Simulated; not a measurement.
## MnS2 (model structure) sheet: optical absorption

A sheet has no bulk dielectric constant, so the results for MnS2 (model structure) are given per area. The structure is a model built here, which may or may not match a known phase.

Program: an electronic-structure code. Level of theory: DFT, PBE+U, plane-wave PAW, default files, scalar-relativistic, independent-particle optical response without local fields. Results are calculated unless marked as measured.

## Step 1: The starting structure

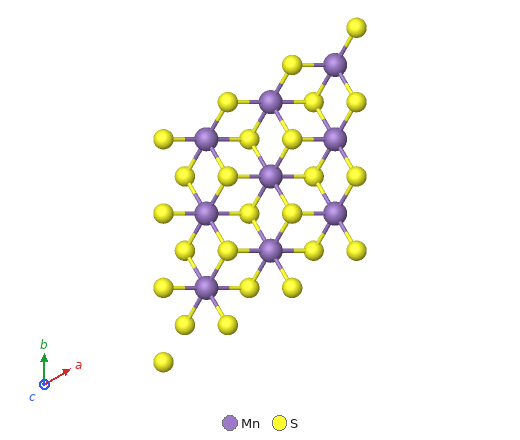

The starting structure, seen from above (manganese light purple, sulfur yellow). 3×3×1 cells are drawn. Bonds to atoms that aren't drawn are left out. Some periodic images of atoms are drawn too.

The cell holds 3 atoms: 1 Mn and 2 S. Its edges and angles: a = 3.597 Å, b = 3.597 Å, c = 28.577 Å, α = 90.0°, β = 90.0°, γ = 60.0°. All O replaced by S in a single layer of MnO2. Vacuum lies along c. The height across the vacuum is the one that the program set for its solve, not the one typed.

## Step 2: Relaxation

Spectra hang on bond lengths, so the cell is first brought to its minimum.

This step: DFT, PBE+U, plane-wave PAW, default files, scalar-relativistic, relaxation.

Input file input.yaml:

```yaml
crystal:
  lattice:
    - [3.59691489, 0.0, 0.0]
    - [1.79845744, 3.11501967, 0.0]
    - [0.0, 0.0, 17.89689073]
  atoms:
    - { symbol: Mn, position: [0.66666667, 0.66666667, 0.5], spin: 4.0 }
    - { symbol: S, position: [0.0, 0.0, 0.56672283] }
    - { symbol: S, position: [0.33333333, 0.33333333, 0.43327717] }
  periodic: [true, true, false]
magnetization:
  spin_polarized: true
kpoints:
  mp_grid: { grid: [9, 9, 1] }
scf:
  occupations: { method: fermi_dirac, width: 0.05 }
hamiltonian:
  xc: pbe
  pseudopotentials: { kind: paw }
  hubbard: [{ species: Mn, l: d, u_eff: 3.9 }]
output:
  forces: true
  stress: true
relax:
  f_tol: 0.02
  max_steps: 50
  cell: {}
```

Run with:

```console
dft run input.yaml --threads 4 --pin off --max-ram 8192MiB --backend cpu --events-out ev --progress --plain --runs-dir out
```

Numbers of over 12 decimals in the logs are rounded to 6 here.

What it wrote:

```text
Warning: crystal.periodic: the lattice vector that does not repeat stood 0.000° off the slab's normal, 17.897 Å along it as the deck builds it. The run solves the slab on a vector along the normal, 28.577 Å long, with every atom where it was (on the deck's vector they left 15.51 Å outside them, and the widest stretch free of ions among them is 1.19 Å). A fractional position that the run reports is one of the run's ce [...]
crystal.periodic: the lattice vector that does not repeat stood 0.000° off the slab's normal, 17.897 Å along it as the deck builds it. The run solves the slab on a vector along the normal, 28.577 Å long, with every atom where it was (on the deck's vector they left 15.51 Å outside them, and the widest stretch free of ions among them is 1.19 Å). A fractional position that the run reports is one of the run's cell, which [...]
Mn: projections on atomic orbitals take those of the free atom [Ne] 3s2 3p6 3d5 4s2, of charge +0.00 (hamiltonian.pseudopotentials.projection_atoms); the dataset's partial waves leave at most 9.0e-7 of an orbital's norm unspanned inside its sphere
S: projections on atomic orbitals take those of the free atom [Ne] 3s2 3p4, of charge +0.00 (hamiltonian.pseudopotentials.projection_atoms); the dataset's partial waves leave at most 1.6e-7 of an orbital's norm unspanned inside its sphere
Engine: dft, x86_64-unknown-linux-gnu
Pseudopotentials: kind: paw
Pseudopotential: Mn, paw, valence charge 15, recommended cutoff 420 eV (normal), Mn.paw
Pseudopotential: S, paw, valence charge 6, recommended cutoff 420 eV (normal), S.paw
Functional definition: PBE
  parameter kappa = 0.804
  parameter beta = 0.066725
  exchange = pbe_x(kappa = kappa, mu = beta*pi^2/3)
  correlation = pbe_c(beta = beta)
Crystal: 3 atoms, lattice volume = 320.185 Å³
Basis set: ecut = 420 eV, 6191 PW (Γ), exchange–correlation on 50×50×384 points (8 copies of the dense FFT grid, shifted against one another)
Bands: 20, of which v1, the nominal top of the filled ones, is band 14 counted from 1 (13 counted from 0)
Symmetry: 12 space group operations
Space group: P-3m1 (ITA 164), of the structure as read, at distance tolerance 6.8e-5 Å
Magnetic group: BNS 164.85 (UNI 1315), of the structure as read, at distance tolerance 6.8e-5 Å
k-points: 12 of 81
Non-local potential: Mn, projectors of the file, l = 0: 3, l = 1: 2, l = 2: 3, l = 3: 1
Non-local potential: S, projectors of the file, l = 0: 2, l = 1: 2, l = 2: 2
PAW form: soft (Blöchl's): semilocal exchange-correlation on the pseudo side does not see the compensation charge
PAW one-centre angular grid: Mn, 590 points (default); XC on 64 Gauss nodes
PAW one-centre angular grid: S, 110 points (default); XC on 64 Gauss nodes
Initial density: superposition of atomic densities (neutral atoms: chi_scale 0, normalization atom)
Starting moments: Σ|m| = 4 μB on 1 of 3 sites
Initial wavefunctions: pseudopotential atomic-orbital guess
Functional: x = pbe(κ = 0.804, μ = 0.219515), c = pbe(β = 0.066725)
SCF iter   1: F=—  HF=-5702.117638 eV  |F-HF|=—  |Δ(HF+E_count)|=         —  Δρ=1.46e-2 (↑7.77e-3 ↓1.46e-2)  dr2=9.02e-1  dr2_m=2.14e-1  M=3.013 μB ∫|m|=4.847 μB  β_m=1.00  ethr=3.10e-3  ⟨swp⟩=14.0  Hψ=4174  notcnv=0
preconditioner: auto → none  [insulator: Δε(μ)=0.248 eV  Ē_g=9.823 eV  σ=0.050 eV  W_gap=0.83  n_scr=16 (ndim 8)  ℏωp=9.0 eV  f_vac=0.776  D(μ)=0.32/eV (n_scr^D=2)  ε∞_Penn≈1.8]
SCF iter   2: F=—  HF=-5702.278649 eV  |F-HF|=—  |Δ(HF+E_count)|=   1.61e-1  Δρ=8.02e-3 (↑8.02e-3 ↓4.23e-3)  dr2=3.55e-1  dr2_m=3.44e-2  M=3.000 μB ∫|m|=5.043 μB  β_m=1.00  ethr=3.10e-3  ⟨swp⟩=3.1  Hψ=996  notcnv=0  defer=34
SCF iter   3: F=—  HF=-5702.297823 eV  |F-HF|=—  |Δ(HF+E_count)|=   1.92e-2  Δρ=3.89e-3 (↑3.89e-3 ↓3.07e-3)  dr2=1.34e-1  dr2_m=2.48e-3  M=3.000 μB ∫|m|=5.018 μB  β_m=0.30  ethr=1.31e-3  ⟨swp⟩=4.2  Hψ=1079  notcnv=0  defer=36
SCF iter   4: F=—  HF=-5702.317776 eV  |F-HF|=—  |Δ(HF+E_count)|=   2.00e-2  Δρ=1.46e-3 (↑1.46e-3 ↓1.44e-3)  dr2=1.40e-2  dr2_m=6.50e-4  M=3.000 μB ∫|m|=5.009 μB  β_m=0.30  ethr=4.97e-4  ⟨swp⟩=2.8  Hψ=760  notcnv=0  defer=36
SCF iter   5: F=—  HF=-5702.338400 eV  |F-HF|=—  |Δ(HF+E_count)|=   2.06e-2  Δρ=8.07e-4 (↑4.37e-4 ↓8.07e-4)  dr2=2.55e-3  dr2_m=6.72e-4  M=3.000 μB ∫|m|=4.993 μB  β_m=0.30  ethr=5.18e-5  ⟨swp⟩=2.8  Hψ=851  notcnv=0  defer=36
SCF iter   6: F=—  HF=-5702.349475 eV  |F-HF|=—  |Δ(HF+E_count)|=   1.11e-2  Δρ=7.14e-4 (↑7.14e-4 ↓5.05e-4)  dr2=2.89e-4  dr2_m=1.05e-3  M=3.000 μB ∫|m|=4.976 μB  β_m=0.30  ethr=9.45e-6  ⟨swp⟩=2.8  Hψ=947  notcnv=0  defer=36
SCF iter   7: F=—  HF=-5702.355864 eV  |F-HF|=—  |Δ(HF+E_count)|=   6.39e-3  Δρ=6.19e-4 (↑4.77e-4 ↓6.19e-4)  dr2=8.56e-5  dr2_m=8.75e-4  M=3.000 μB ∫|m|=4.963 μB  β_m=0.30  ethr=1.07e-6  ⟨swp⟩=3.2  Hψ=978  notcnv=0  defer=36
SCF iter   8: F=—  HF=-5702.359682 eV  |F-HF|=—  |Δ(HF+E_count)|=   3.82e-3  Δρ=6.58e-4 (↑6.58e-4 ↓4.93e-4)  dr2=1.07e-4  dr2_m=9.66e-4  M=3.000 μB ∫|m|=4.949 μB  β_m=0.30  ethr=3.17e-7  ⟨swp⟩=2.9  Hψ=944  notcnv=0  defer=36
SCF iter   9: F=—  HF=-5702.361948 eV  |F-HF|=—  |Δ(HF+E_count)|=   2.27e-3  Δρ=5.54e-4 (↑4.84e-4 ↓5.54e-4)  dr2=3.09e-5  dr2_m=7.88e-4  M=3.000 μB ∫|m|=4.939 μB  β_m=0.30  ethr=3.17e-7  ⟨swp⟩=3.1  Hψ=876  notcnv=0  defer=36
SCF iter  10: F=—  HF=-5702.363384 eV  |F-HF|=—  |Δ(HF+E_count)|=   1.44e-3  Δρ=5.27e-4 (↑4.44e-4 ↓5.27e-4)  dr2=5.02e-5  dr2_m=6.88e-4  M=3.000 μB ∫|m|=4.929 μB  β_m=0.30  ethr=1.14e-7  ⟨swp⟩=2.4  Hψ=765  notcnv=0  defer=36
SCF iter  11: F=—  HF=-5702.364311 eV  |F-HF|=—  |Δ(HF+E_count)|=   9.27e-4  Δρ=5.08e-4 (↑3.79e-4 ↓5.08e-4)  dr2=1.12e-4  dr2_m=5.70e-4  M=3.000 μB ∫|m|=4.920 μB  β_m=0.30  ethr=1.14e-7  ⟨swp⟩=3.0  Hψ=796  notcnv=0  defer=36
SCF iter  12: F=—  HF=-5702.364923 eV  |F-HF|=—  |Δ(HF+E_count)|=   6.11e-4  Δρ=4.77e-4 (↑3.27e-4 ↓4.77e-4)  dr2=1.56e-4  dr2_m=4.63e-4  M=3.000 μB ∫|m|=4.912 μB  β_m=0.30  ethr=1.14e-7  ⟨swp⟩=2.6  Hψ=721  notcnv=0  defer=36
SCF iter  13: F=—  HF=-5702.365335 eV  |F-HF|=—  |Δ(HF+E_count)|=   4.13e-4  Δρ=4.40e-4 (↑2.90e-4 ↓4.40e-4)  dr2=1.85e-4  dr2_m=3.74e-4  M=3.000 μB ∫|m|=4.905 μB  β_m=0.30  ethr=1.14e-7  ⟨swp⟩=2.5  Hψ=723  notcnv=0  defer=36
SCF iter  14: F=—  HF=-5702.365617 eV  |F-HF|=—  |Δ(HF+E_count)|=   2.82e-4  Δρ=4.03e-4 (↑2.49e-4 ↓4.03e-4)  dr2=2.03e-4  dr2_m=2.93e-4  M=3.000 μB ∫|m|=4.900 μB  β_m=0.30  ethr=1.14e-7  ⟨swp⟩=2.3  Hψ=634  notcnv=0  defer=36
[...]
preconditioner: auto → none  [insulator: Δε(μ)=0.139 eV  Ē_g=9.772 eV  σ=0.050 eV  W_gap=0.55  n_scr=16 (ndim 8)  ℏωp=9.3 eV  f_vac=0.769  D(μ)=0.30/eV (n_scr^D=2)  ε∞_Penn≈1.9]
SCF iter   2: F=—  HF=-5702.265729 eV  |F-HF|=—  |Δ(HF+E_count)|=   3.86e-1  Δρ=7.43e-3 (↑7.43e-3 ↓4.32e-3)  dr2=2.93e-1  dr2_m=3.03e-2  M=3.000 μB ∫|m|=4.994 μB  β_m=1.00  ethr=3.10e-3  ⟨swp⟩=3.2  Hψ=1077  notcnv=0  defer=36
SCF iter   3: F=—  HF=-5702.315406 eV  |F-HF|=—  |Δ(HF+E_count)|=   4.97e-2  Δρ=4.17e-3 (↑4.17e-3 ↓3.12e-3)  dr2=1.47e-1  dr2_m=3.15e-3  M=3.000 μB ∫|m|=4.975 μB  β_m=0.30  ethr=1.08e-3  ⟨swp⟩=4.3  Hψ=1149  notcnv=0  defer=36
SCF iter   4: F=—  HF=-5702.362775 eV  |F-HF|=—  |Δ(HF+E_count)|=   4.74e-2  Δρ=1.57e-3 (↑1.48e-3 ↓1.57e-3)  dr2=1.37e-2  dr2_m=7.50e-4  M=3.000 μB ∫|m|=4.964 μB  β_m=0.30  ethr=5.45e-4  ⟨swp⟩=2.8  Hψ=705  notcnv=0  defer=36
SCF iter   5: F=—  HF=-5702.399518 eV  |F-HF|=—  |Δ(HF+E_count)|=   3.67e-2  Δρ=1.00e-3 (↑4.83e-4 ↓1.00e-3)  dr2=3.76e-3  dr2_m=9.80e-4  M=3.000 μB ∫|m|=4.942 μB  β_m=0.30  ethr=5.09e-5  ⟨swp⟩=2.6  Hψ=913  notcnv=0  defer=36
SCF iter   6: F=—  HF=-5702.418237 eV  |F-HF|=—  |Δ(HF+E_count)|=   1.87e-2  Δρ=1.14e-3 (↑1.14e-3 ↓5.48e-4)  dr2=1.71e-3  dr2_m=1.88e-3  M=3.000 μB ∫|m|=4.921 μB  β_m=0.30  ethr=1.39e-5  ⟨swp⟩=2.8  Hψ=954  notcnv=0  defer=36
SCF iter   7: F=—  HF=-5702.428323 eV  |F-HF|=—  |Δ(HF+E_count)|=   1.01e-2  Δρ=7.98e-4 (↑6.54e-4 ↓7.98e-4)  dr2=9.58e-5  dr2_m=1.45e-3  M=3.000 μB ∫|m|=4.905 μB  β_m=0.30  ethr=6.32e-6  ⟨swp⟩=2.9  Hψ=874  notcnv=0  defer=36
SCF iter   8: F=—  HF=-5702.434245 eV  |F-HF|=—  |Δ(HF+E_count)|=   5.92e-3  Δρ=7.76e-4 (↑7.76e-4 ↓7.03e-4)  dr2=2.33e-5  dr2_m=1.51e-3  M=3.000 μB ∫|m|=4.889 μB  β_m=0.30  ethr=3.55e-7  ⟨swp⟩=2.9  Hψ=927  notcnv=0  defer=36
SCF iter   9: F=—  HF=-5702.437690 eV  |F-HF|=—  |Δ(HF+E_count)|=   3.44e-3  Δρ=6.94e-4 (↑6.94e-4 ↓6.90e-4)  dr2=2.71e-6  dr2_m=1.33e-3  M=3.000 μB ∫|m|=4.876 μB  β_m=0.30  ethr=8.64e-8  ⟨swp⟩=3.0  Hψ=892  notcnv=0  defer=36
SCF iter  10: F=—  HF=-5702.439777 eV  |F-HF|=—  |Δ(HF+E_count)|=   2.09e-3  Δρ=6.60e-4 (↑6.60e-4 ↓6.31e-4)  dr2=3.19e-6  dr2_m=1.16e-3  M=3.000 μB ∫|m|=4.864 μB  β_m=0.30  ethr=1.00e-8  ⟨swp⟩=3.8  Hψ=1060  notcnv=0  defer=36
SCF iter  11: F=—  HF=-5702.441082 eV  |F-HF|=—  |Δ(HF+E_count)|=   1.31e-3  Δρ=5.99e-4 (↑5.99e-4 ↓5.77e-4)  dr2=1.95e-6  dr2_m=9.60e-4  M=3.000 μB ∫|m|=4.853 μB  β_m=0.30  ethr=1.00e-8  ⟨swp⟩=3.3  Hψ=964  notcnv=0  defer=36
SCF iter  12: F=—  HF=-5702.441924 eV  |F-HF|=—  |Δ(HF+E_count)|=   8.41e-4  Δρ=5.38e-4 (↑5.19e-4 ↓5.38e-4)  dr2=5.29e-6  dr2_m=7.75e-4  M=3.000 μB ∫|m|=4.844 μB  β_m=0.30  ethr=7.23e-9  ⟨swp⟩=3.4  Hψ=966  notcnv=0  defer=36
SCF iter  13: F=—  HF=-5702.442488 eV  |F-HF|=—  |Δ(HF+E_count)|=   5.64e-4  Δρ=4.77e-4 (↑4.69e-4 ↓4.77e-4)  dr2=1.57e-6  dr2_m=6.21e-4  M=3.000 μB ∫|m|=4.836 μB  β_m=0.30  ethr=7.23e-9  ⟨swp⟩=3.1  Hψ=934  notcnv=0  defer=36
SCF iter  14: F=—  HF=-5702.442874 eV  |F-HF|=—  |Δ(HF+E_count)|=   3.86e-4  Δρ=4.21e-4 (↑4.18e-4 ↓4.21e-4)  dr2=7.98e-8  dr2_m=4.88e-4  M=3.000 μB ∫|m|=4.829 μB  β_m=0.30  ethr=3.70e-10  ⟨swp⟩=2.7  Hψ=1931  notcnv=0
SCF iter  15: F=—  HF=-5702.443143 eV  |F-HF|=—  |Δ(HF+E_count)|=   2.69e-4  Δρ=3.75e-4 (↑3.68e-4 ↓3.75e-4)  dr2=1.80e-6  dr2_m=3.83e-4  M=3.000 μB ∫|m|=4.822 μB  β_m=0.30  ethr=2.96e-10  ⟨swp⟩=4.5  Hψ=1476  notcnv=0
Mixer restart at iter 15: flushing history
spin-set hold released at iteration 15 (site moments' squared step at or under half its running peak, from the soft ceiling on): the magnetisation degrees of freedom join the quasi-Newton model from the next iteration; the mixer history was flushed
SCF iter  16: F=—  HF=-5702.443334 eV  |F-HF|=—  |Δ(HF+E_count)|=   1.92e-4  Δρ=3.37e-4 (↑3.37e-4 ↓3.23e-4)  dr2=1.45e-6  dr2_m=3.02e-4  M=3.000 μB ∫|m|=4.817 μB  β_m=0.33  ethr=2.96e-10  ⟨swp⟩=4.3  Hψ=1200  notcnv=0  defer=36
SCF iter  17: F=—  HF=-5702.443763 eV  |F-HF|=—  |Δ(HF+E_count)|=   4.29e-4  Δρ=2.51e-4 (↑4.07e-5 ↓2.51e-4)  dr2=1.96e-4  dr2_m=5.58e-5  M=3.000 μB ∫|m|=4.800 μB  β_m=0.41  ethr=2.96e-10  ⟨swp⟩=4.9  Hψ=1461  notcnv=0  defer=36
SCF iter  18: F=—  HF=-5702.443848 eV  |F-HF|=—  |Δ(HF+E_count)|=   8.44e-5  Δρ=6.69e-5 (↑6.69e-5 ↓1.84e-5)  dr2=1.74e-5  dr2_m=2.89e-6  M=3.000 μB ∫|m|=4.782 μB  β_m=0.55  ethr=2.96e-10  ⟨swp⟩=5.3  Hψ=1549  notcnv=0  defer=36
SCF iter  19: F=—  HF=-5702.443854 eV  |F-HF|=—  |Δ(HF+E_count)|=   6.83e-6  Δρ=2.57e-5 (↑2.57e-5 ↓1.04e-5)  dr2=3.65e-6  dr2_m=3.42e-7  M=3.000 μB ∫|m|=4.782 μB  β_m=0.77  ethr=2.96e-10  ⟨swp⟩=3.4  Hψ=1030  notcnv=0  defer=36
SCF iter  20: F=-5702.443856 eV  HF=-5702.443856 eV  |F-HF|=1.90e-8  |Δ(HF+E_count)|=   1.94e-6  Δρ=3.93e-6 (↑3.93e-6 ↓1.93e-6)  dr2=5.00e-8  dr2_m=1.49e-8  M=3.000 μB ∫|m|=4.782 μB  ethr=2.96e-10  ⟨swp⟩=1.3  Hψ=1613  notcnv=0
SCF 1 converged in 20 iterations: F = -5702.443856 eV  dr2 = 5.00e-8
a single-point calculation of the run's input, under the relaxation's own `scf.mixing.negative_modes` where the relaxation goes by `scf.lower_state_search: light` itself or types `scf.max_iter`, was made at the relaxed geometry, from the atoms, in 20 SCF iterations in all. It converged +0.0 meV from the relaxation's final energy, with moments (3.61, -0.32, -0.32 Bohr magnetons, atom by atom), which does not count as lower, and the relaxation's result stands. No further magnetic order was relaxed to its end, and one can end lower (see `relax.adjacent_minimum`).
SCF converged after 8 iterations
Magnetization: 3.0000 μB (15.0000 up, 12.0000 down)
Absolute magnetization: 4.7808 μB (∫|ρ↑−ρ↓|, with the PAW one-centre terms)
Spin contamination: 0.5760 ħ² per cell (⟨S²⟩ above its minimum at these occupations)
Per-site moments (μB) at R_I (Å): [(3.611699, 0.992254), (-0.324172, 0.992254), (-0.324172, 0.992254)]
Free energy (F): -5702.443856 eV
Harris-Foulkes:  -5702.443856 eV  (|F-HF|=1.09e-11)
Internal energy: -5702.441075 eV  (E = F + TS)
E sigma→0 (E₀):  -5702.442466 eV
Entropy (-TS):   -0.002781 eV (-0.927 meV/atom)
Fermi energy:    -5.878209 eV
--- Per-component energies (eV) ---
  E_band       = -710.971407
  E_kinetic    = 510.227852
  E_local      = -39970.869312  (includes V_loc(G=0)·N_el)
  E_nonlocal   = 301.477664
  E_hartree    = 19540.172237
  E_xc         = -305.378311
  E_vxc        = -316.888908  (∫ρ·V_xc dr)
  E_hubbard    = 1.735411  (on-site DFT+U / exact-exchange correction)
  E_vhub       = -6.898361  (the Hubbard potential's part of the band-sum identity)
  E_paw        = -2501.177505  (= ΣΔE_a)
  E_vpaw       = -308.365136  (= ΣTr[D̂ρ^β])
  E_aug_tail   = -0.000007  (compensation charges beyond the density's cutoff)
  E_ewald      = 16721.370895
  E_smearing   = -0.002781  (= −TS)
  E_closure    = -0.000000  (closes the sum)
  Σ components = -5702.443856   (vs F -5702.443856, Δ=0.00e0)
--- Forces (eV/Å), atoms counted from 1 ---
  atom   1  Mn     0.00000000    -0.00000000     0.00000000
  atom   2  S     -0.00000000     0.00000000     0.01803495
  atom   3  S      0.00000000    -0.00000000    -0.01803495
  max |Σ_I F_I| component: 6.73e-29 eV/Å
--- 2D stress c σ (N/m, compression-positive) ---
       -0.025382      -0.000000      -0.000000
       -0.000000      -0.025382       0.000000
       -0.000000       0.000000      -0.000000
  P = ½ c Tr σ = -0.0254 N/m
--- Relaxed structure (4 steps of the walk, 4 accepted, 1 SCFs on fresh bases) ---
  F+E_penalty+E_count = -5702.44385642 eV   max|allowed force component| = 1.803e-2 eV/Å   (the final SCF, on the basis selected at the relaxed cell)
  cell:  # Å, volume = 302.6741 Å³
    - [3.497177, 2.806705386697622e-9, 0]
    - [1.748589, 3.028644, 0]
    - [0, 0, 28.576525]
  atoms:
    - { symbol: Mn, position: [0.666667, 0.666667, 0.313140] }
    - { symbol: S, position: [4.039880894032767e-18, 0, 0.358893] }
    - { symbol: S, position: [0.333333, 0.333333, 0.267386] }
```

The job ended after 12 s (4 threads of Intel Xeon 6975P-C (Granite Rapids), shared host; peak memory 0.79 GiB).

With the open boundary the program solves in a cell lengthened to 28.6 Å along the normal; volumes below are of that cell.

Step by step:

```
step  energy less that of the first step (eV)  largest force component (eV/Å)  volume (Å³)
   1                                   0.0000                          0.6209       320.18
   2                                  -0.0733                          0.0691       308.33
   3                                  -0.0763                          0.0595       305.52
   4                                  -0.0781                          0.0182       302.67
  5*                                  -0.0776                          0.0180       302.67
  5*                                  -0.0776                          0.0180       302.67
```

Relaxation steps marked * repeat the geometry before them on a plane-wave basis chosen anew for their cell, so energy and pressure can jump there.

The run keeps the 12 symmetry operations that it works with, so distortions that break them were not tested.

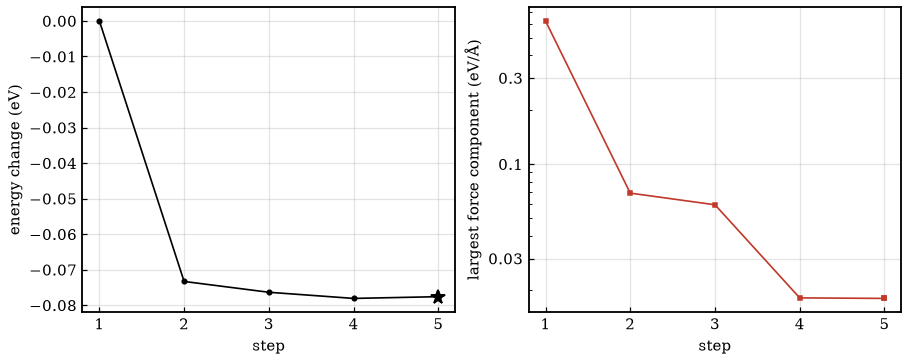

Energy and largest force along the relaxation. Stars mark steps on a basis chosen anew.

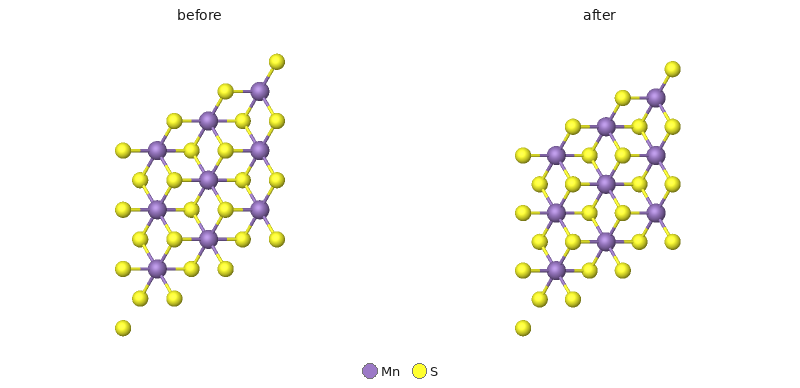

Before and after, at one scale. Bonds to atoms that aren't drawn are left out.

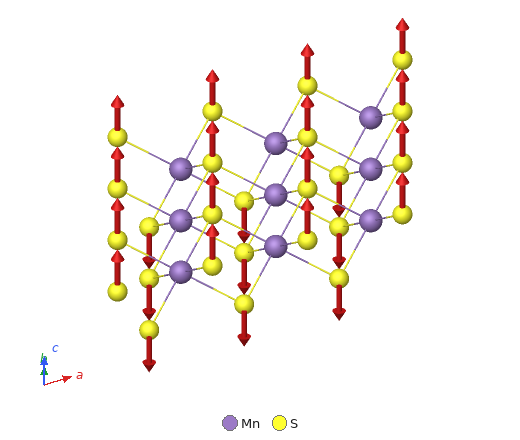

Displacements in the relaxation, exaggerated, measured against the changing cell; the longest in the cell stands for 0.11 Å. Bonds to atoms that aren't drawn are left out. 3×3×1 cells are drawn. Some periodic images of atoms are drawn too.

```
cell as run  before  after  change
      a (Å)   3.597  3.497  -2.8 %
      b (Å)   3.597  3.497  -2.8 %
```

The atoms that moved most (Å, along periodic axes as changes of fractional coordinates times the final cell, across vacuum about the mean position):

```
atom     dx     dy      dz  length
  S3  0.000  0.000  -0.113   0.113
  S2  0.000  0.000   0.113   0.113
```

The relaxed structure:

```
Mn S
1.0
     3.49718    0.00000    0.00000
     1.74859    3.02864    0.00000
     0.00000    0.00000   28.57652
Mn S
1 2
Direct
  0.66667 0.66667 0.31314
  0.00000 0.00000 0.35889
  0.33333 0.33333 0.26739
```

The relaxation ends with a largest force component of 0.018 eV/Å.

(Continued in part 2 of 2.)

[Logs are printed without paths, hosts, clocks, repeated set-up lines and the standing remarks that a program may print on its own settings, such as how far it seeks lower states.]

[Hosts, paths, dates, database ids (printed as entryN), source tags and the programs' standing remarks are cut or masked in the printed files.]
